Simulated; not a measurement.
TlI

```xyz
4
Lattice="0.0000 0.0000 -8.5319 0.0000 4.2660 0.0000 4.2660 0.0000 0.0000" Properties=species:S:1:pos:R:3 pbc="T T T"
Tl    3.8306    0.0000   -6.3989
Tl    0.4353    0.0000   -2.1330
I     2.1330    2.1330   -4.2660
I     2.1330    2.1330    0.0000
```

Space group Pmma; changed on purpose from its base cell (mode 4 frozen in at -0.428 Å, equal normal strain along x, y and z +0.0167).

All numbers below come from DFT PBE+D3(BJ), scalar-relativistic, plane waves, PAW.

In a PAW calculation such maps are meaningful between the atoms, not at the nuclei.

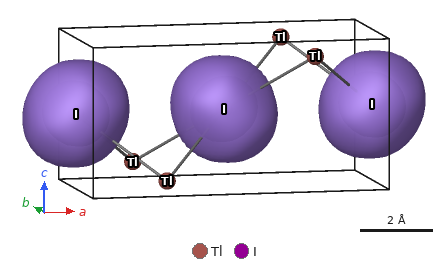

Figure 1. Isosurface of the electron localisation function at 0.65 (purple), seen slightly off an axis. Only the valence region is drawn (cores and ρ < 0.01 e/Å³ removed). Sticks mark near contacts.

Where are the electrons localised?

At this value the surface marks out two regions wrapped around I (the valence shell of each), counted in one cell of 4 atoms. Any copies at cell faces, edges or corners count once. Along the contacts the grid gives the following. Tl–I (3.46 Å): the ELF peaks at about 0.75 in the valence shell of I, 1.3 Å from its nucleus, and drops to about 0.15 between the two atoms.

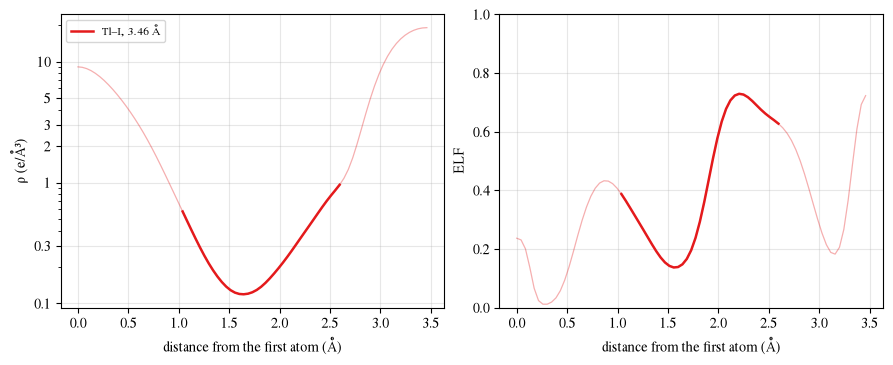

Figure 2. Valence electron density and electron localisation function along straight lines between neighbouring atoms. Thin, pale parts lie inside the atomic spheres.

What can be read from the curves?

Tl–I (3.46 Å): the density is about 0.12 e/Å³ at the midpoint; the ELF peaks at about 0.75 in the valence shell of I, 1.3 Å from its nucleus, and drops to about 0.15 between the two atoms.

Does the calculation make it a metal, or give it a gap?

It is gapped, with a Kohn–Sham gap of 1.7 eV on the k-point mesh (the band edges may lie off the mesh, which would make the gap smaller).

Run time: the PBE+D3(BJ) single point behind this (4 atoms in its input) needed 19 s of wall time on one thread of Arm Neoverse V1. The command was `dft run input.yaml --threads 1 --pin off --max-ram 2048MiB --backend cpu --events-out ev --progress --plain --runs-dir out`. The host was shared with other jobs. The program was a development build.
